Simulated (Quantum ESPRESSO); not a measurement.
The system is NaH, space group Fm-3m.

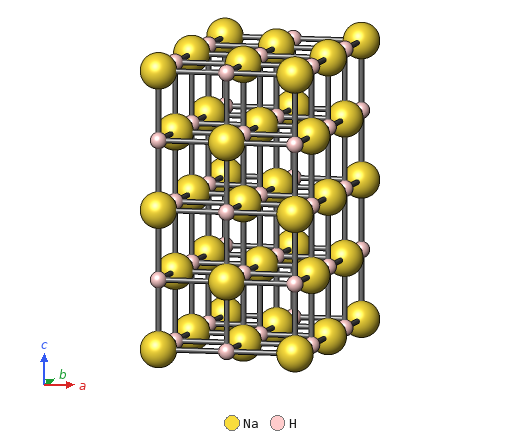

The structure (sodium yellow, hydrogen pink). 1×2×2 conventional cells are drawn. Some periodic images of atoms are drawn too.

The structure is cubic, space group Fm-3m (No. 225). Conventional cell: a = 4.873 Å, b = 4.873 Å, c = 4.873 Å, α = 90.00°, β = 90.00°, γ = 90.00°. Nearest to Na lie 6 H at 2.44 Å. Nearest to H lie 6 Na at 2.44 Å. Farther neighbours are not listed.

```xyz
2
Lattice="0.0000 2.4364 2.4364 2.4364 0.0000 2.4364 2.4364 2.4364 0.0000" Properties=species:S:1:pos:R:3 pbc="T T T"
Na    0.0000    0.0000    0.0000
H     2.4364    2.4364    2.4364
```

Computed with Quantum ESPRESSO 7.5: DFT PBEsol, scalar-relativistic, plane waves, GBRV ultrasoft pseudopotentials. Settings: cutoff 45 Ry, 8×8×8 k-mesh, fixed occupations, response threshold 1.00e-18, field response on, q point (0, 0, 0).

Q: Predict the Born charge (rows field, columns displacement), before the sum rule.

Neutrality makes the Born charges add up to zero. The most electronegative element, H, alone carries negative charge. Mean Born charge (rows field, columns displacement), before the sum rule: Na1 0.9762, H2 -0.9758 e.

Born charge (rows field, columns displacement), before the sum rule (e), principal values of the symmetric part by kind of site:

| atom | atoms with these values | low | middle | high | mean |
| --- | --- | --- | --- | --- | --- |
| Na1 | 1 | 0.9762 | 0.9762 | 0.9762 | 0.9762 |
| H2 | 1 | -0.9758 | -0.9758 | -0.9758 | -0.9758 |

In full for Na1:

```
0.9762 0.0000 0.0000
0.0000 0.9762 0.0000
0.0000 0.0000 0.9762
```

Measured cost of this study's runs, whether or not they are used above (PBEsol, NaH, cutoff 45 Ry), on shared hosts:

| program | run | atoms | k-mesh | supercell | hardware | runs | wall time |
| --- | --- | --- | --- | --- | --- | --- | --- |
| Quantum ESPRESSO's pw.x | SCF | 2 | 6×6×6 | – | 8 MPI ranks of Intel Xeon at 2.70GHz | 1 | 2.6 s |
| Quantum ESPRESSO's pw.x | cell relaxation | 2 | 8×8×8 | – | 8 MPI ranks of Intel Xeon at 2.70GHz | 1 | 11 s |
| Quantum ESPRESSO's pw.x | SCF | 2 | 8×8×8 | – | 8 MPI ranks of Intel Xeon at 2.70GHz | 6 | 2.8 to 3.9 s each |
| Quantum ESPRESSO's ph.x | phonons by linear response | 2 | 8×8×8 | – | 8 MPI ranks of Intel Xeon at 2.70GHz | 6 | 22 to 27 s each |
| Quantum ESPRESSO's pw.x | SCF | 16 in the unit cell | 3×3×3 | 2×2×2 | 4 MPI ranks of Intel Xeon at 2.70GHz | 7 | 25 to 37 s each |

Each time is that of one step. Some steps read the files of earlier runs, which need not all be listed here.

[Logs are printed without paths, hosts, clocks, repeated set-up lines and the standing remarks that a program may print on its own settings, such as how far it seeks lower states.]

[Hosts, paths, dates, database ids (printed as entryN), source tags and the programs' standing remarks are cut or masked in the printed files.]

[A step with changed settings may run another functional than the one named; its input shows which.]
